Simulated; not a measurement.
# KCl (Sylvite, Fm-3m): from the cell to its phonons, part 3 of 3

Task: relax KCl (Sylvite, Fm-3m), then find its harmonic phonons.

DFT PBE, scalar-relativistic, plane waves, PAW.

So far, highest frequency on the path or at a solved wavevector (cm⁻¹): step 5 (response at finite wavevector) 196. The relaxed cell has a = 6.382 Å (conventional setting).

## 6. Finite displacements in a supercell

Finite displacements in a 2×2×2 supercell give force constants from forces alone. They are exact at the wavevectors that the supercell holds, where they check the linear-response result.

The input, input.yaml:

```yaml
crystal:
  lattice:
    - [0.0, 3.1908106043, 3.1908106043]
    - [3.1908106043, 0.0, 3.1908106043]
    - [3.1908106043, 3.1908106043, 0.0]
  atoms:
    - { symbol: K, position: [0.0, 0.0, 0.0] }
    - { symbol: Cl, position: [0.5, 0.5, 0.5] }
kpoints:
  mp_grid: { grid: [8, 8, 8] }
hamiltonian:
  xc: pbe
scf:
  occupations: { method: fixed }
output:
  eigenvalues: true
phonons:
  method: fd
  supercell: [2, 2, 2]
  temperatures: { t_max: 1000, t_step: 50 }
  qpath:
    path:
      - [[0.0, 0.0, 0.0], [0.5, 0.0, 0.5], [0.625, 0.25, 0.625]]
      - [[0.375, 0.375, 0.75], [0.0, 0.0, 0.0], [0.5, 0.5, 0.5], [0.5, 0.25, 0.75], [0.5, 0.0, 0.5]]
    npoints: 10
  non_analytic_term:
    high_frequency_dielectric_tensor: [[2.2815, 0.0, 0.0], [0.0, 2.2815, 0.0], [0.0, 0.0, 2.2815]]
    born_effective_charges:
      - { species: K, tensor: [[1.1296, 0.0, 0.0], [0.0, 1.1296, 0.0], [0.0, 0.0, 1.1296]] }
      - { species: Cl, tensor: [[-1.1296, 0.0, 0.0], [0.0, -1.1296, 0.0], [0.0, 0.0, -1.1296]] }
    source: "zone-centre run at this cell"
```

Command:

```console
$ dft run input.yaml --threads 4 --pin off --max-ram 7168MiB --backend cpu --events-out ev --progress --plain --runs-dir out
```

Numbers of over 12 decimals in the logs are rounded to 6 here.

Log:

```text
[...]
Crystal: 16 atoms, lattice volume = 519.784 Å³
Basis set: ecut = 420 eV, 10081 PW (Γ), exchange–correlation on 128×128×128 points (8 copies of the dense FFT grid, shifted against one another)
Bands: 80, of which v1, the nominal top of the filled ones, is band 64 counted from 1 (63 counted from 0)
Symmetry: 384 space group operations
k-points: 8 of 64
[...]
SCF iter   1: F=—  HF=-20969.808873 eV  |F-HF|=—  |Δ(HF+E_count)|=         —  Δρ=8.20e-8  dr2=5.39e-11  ethr=1.00e-12  ⟨swp⟩=3.0  Hψ=1595  notcnv=0
[...]
SCF iter   2: F=-20969.808873 eV  HF=-20969.808873 eV  |F-HF|=7.28e-12  |Δ(HF+E_count)|=  3.64e-12  Δρ=2.54e-8  dr2=3.35e-12  ethr=1.00e-12  ⟨swp⟩=4.0  Hψ=1804  notcnv=0
SCF 1 converged in 2 iterations: F = -20969.808873 eV  dr2 = 3.35e-12
[...]
Symmetry: 8 space group operations
k-points: 13 of 64 (time reversal used)
[...]
SCF iter   1: F=—  HF=-20969.808817 eV  |F-HF|=—  |Δ(HF+E_count)|=         —  Δρ=4.98e-5  dr2=2.01e-5  ethr=1.97e-9  ⟨swp⟩=3.0  Hψ=3991  notcnv=0  defer=131
eigensolver tolerance schedule calibrated: the retry pair's looser diagonalisation under-reported the residual by θ = 0.87 (0.14/decade); ethr = c·dr2/N_el runs at the constant in force after the calibration composes with the one it found (an armed cap, an earlier calibration), c = 5.0e-2
SCF iter   2: F=—  HF=-20969.808868 eV  |F-HF|=—  |Δ(HF+E_count)|=   5.10e-5  Δρ=1.57e-5  dr2=1.94e-6  ethr=1.97e-9  ⟨swp⟩=2.0  Hψ=1734  notcnv=0  defer=131
[...]
SCF iter   7: F=-20969.808868 eV  HF=-20969.808868 eV  |F-HF|=7.28e-12  |Δ(HF+E_count)|=  3.64e-12  Δρ=1.23e-8  dr2=8.68e-13  ethr=1.00e-12  ⟨swp⟩=5.0  Hψ=3883  notcnv=0
SCF 2 converged in 7 iterations: F = -20969.808868 eV  dr2 = 8.68e-13
[...]
SCF iter   6: F=-20969.808868 eV  HF=-20969.808868 eV  |F-HF|=7.28e-12  |Δ(HF+E_count)|=  1.67e-10  Δρ=2.73e-8  dr2=5.51e-12  ethr=1.00e-12  ⟨swp⟩=4.0  Hψ=4388  notcnv=0
SCF 3 converged in 6 iterations: F = -20969.808868 eV  dr2 = 5.51e-12
[...]
SCF converged after 2 iterations
Free energy (F): -20969.808873 eV
[...]
Internal energy: -20969.808873 eV  (E = F + TS)
E sigma→0 (E₀):  -20969.808873 eV
Fermi energy:    0.581133 eV
[...]
--- Band table (eV; the first three rows and the last of 8) ---
  k-point 0: bands = [... 60 lower, 0.3670, 0.5811, 0.5811, 0.5811, 5.6282, 7.1369, 7.1369, 7.1369, ... 12 higher]
  k-point 1: bands = [... 60 lower, 0.3553, 0.4046, 0.5357, 0.5357, 5.9876, 7.3756, 7.3756, 7.3756, ... 12 higher]
  k-point 2: bands = [... 60 lower, 0.4297, 0.4297, 0.4297, 0.4297, 6.8471, 6.8471, 7.9344, 7.9344, ... 12 higher]
  k-point 7: bands = [... 60 lower, 0.3988, 0.3988, 0.3988, 0.3988, 7.3873, 7.3873, 7.3873, 7.3873, ... 12 higher]
--- Phonons: 2 displaced members + reference (amplitude 0.0025 Å, Σ member SCF iterations 13) ---
  symmetry images taken by strict's conditions (phonons.symmetry_images: auto; settled by no image being taken that strict refuses)
  ASR residual: 3.086e-4 → 0.000e0 eV/Å²; symmetrization residual: 1.891e-4 eV/Å²
  largest component of a force at the reference: 1.7e-28 eV/Å
  ASR residual per site (eV/Å²): 4.10e-5 3.09e-4
  Γ frequencies (cm⁻¹): 0.00 0.00 0.00 125.39 125.39 125.39
[...]
```

Elapsed: 23 s, on 4 threads of Arm Neoverse V1, shared host; peak memory 1.3 GiB.

This step gave:

- atoms in the supercell: 16
- sum-rule residual before enforcement: 3.09e-4 eV/Å²

Interpolated from a 2×2×2 supercell, with the LO-TO term (at Γ the limit along the path; where Γ stands inside the path, tables give the limit on arrival). The phonon branches at the labelled points (cm⁻¹):

```
    point  branch 1  branch 2  branch 3  branch 4  branch 5  branch 6
        Γ         0         0         0       125       125       196
        X        60        60       107       130       130       136
        U        70        96        97       121       130       136
jump to K        70        96        97       121       130       136
        Γ         0         0         0       125       125       196
        L        92        92       100       100       143       146
        W        86        86       103       108       134       134
        X        60        60       107       130       130       136
```

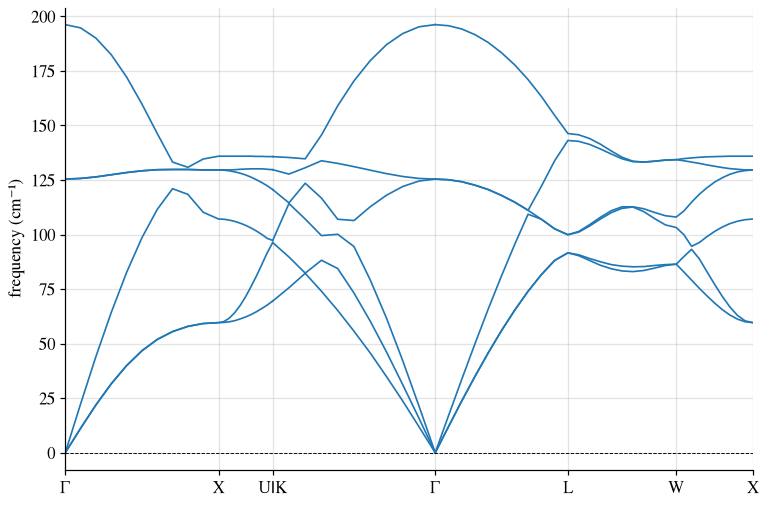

Phonon branches along the path.

The phonon density of states has structure finer than the step of the table below, so its rows give means over 10 cm⁻¹, whole bins alone (the curve runs from 1 to 195 cm⁻¹). Peaks (cm⁻¹: height): 81.0: 0.0627, 89.0: 0.0783, 101.0: 0.0911, 131.0: 0.141, 135.0: 0.131.

Tetrahedra on a 18×18×18 mesh, mean over bins of 2 cm-1. Interpolated from a 2×2×2 supercell. Table of phonon density of states by wavenumber; means over each step:

```csv
wavenumber (cm⁻¹),phonon density of states (1/cm⁻¹/cell)
10,3.0e-4
20,0.00148
30,0.00368
40,0.00752
50,0.0147
60,0.0338
70,0.0458
80,0.0518
90,0.0545
100,0.0553
110,0.0579
120,0.0735
130,0.115
140,0.0354
150,0.0163
160,0.0122
170,0.00944
180,0.00693
190,0.00383
```

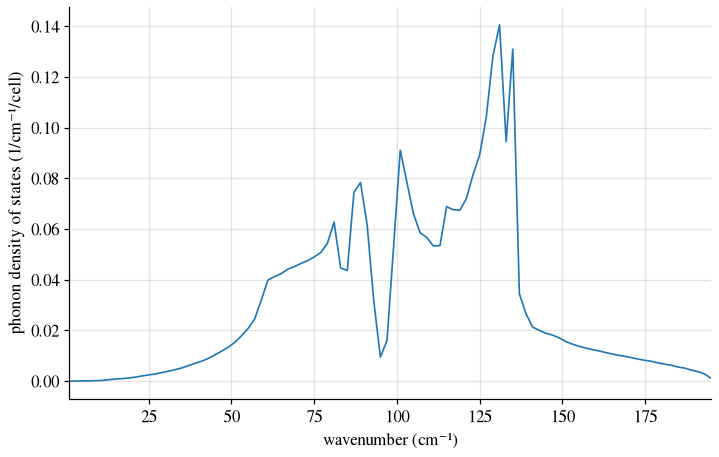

Phonon density of states against wavenumber.

At Γ the two methods differ by at most 0.0 cm⁻¹.

## 7. What came out

- space group after relaxation (within 0.01 Å): Fm-3m
- volume per atom: 32.5 Å³
- gap on the k-mesh: 5.05 eV
- highest optical mode at the zone centre (no LO-TO term): 125 cm⁻¹
- top of the zone-centre spectrum with the field: 196 cm⁻¹
- lowest optical zone-centre mode: 125 cm⁻¹
- mean high-frequency dielectric constant: 2.28
- mean static dielectric constant: 5.59
- largest Born charge (third of the trace): 1.13 e
- lowest mode on the q mesh (acoustic modes at Γ apart): 43.0 cm⁻¹
- highest frequency on the path or at a solved wavevector: 196 cm⁻¹
- zero-point energy per atom: 19.9 meV
- heat capacity at 300 K: 24.4 J/(mol atoms K)
- vibrational entropy at 300 K: 43.2 J/(mol atoms K)
- Debye temperature (second moment): 207 K
- imaginary modes on the 4×4×4 q mesh: none

What this shows: The structure is a minimum as far as tested: no mode is imaginary at the 8 irreducible wavevectors of the 4×4×4 mesh, and the softest away from the acoustic zeros lies at 43 cm⁻¹. Without the field, the optical modes at Γ form one degenerate level at 125 cm⁻¹. With the macroscopic field of the longitudinal modes the top of the zone-centre spectrum lies at 196 cm⁻¹, against 125 cm⁻¹ without it. Lattice motion raises the mean dielectric constant from 2.281 to 5.588. The strongest infrared line is at 125 cm⁻¹. Finite displacements and linear response differ by 0.0 cm⁻¹ in the highest zone-centre mode. These are harmonic frequencies at zero temperature: anharmonic shifts, linewidths and thermal expansion are left out.

[Logs are printed without paths, hosts, clocks, repeated set-up lines and the standing remarks that a program may print on its own settings, such as how far it seeks lower states.]

[Hosts, paths, dates, database ids (printed as entryN), source tags and the programs' standing remarks are cut or masked in the printed files.]
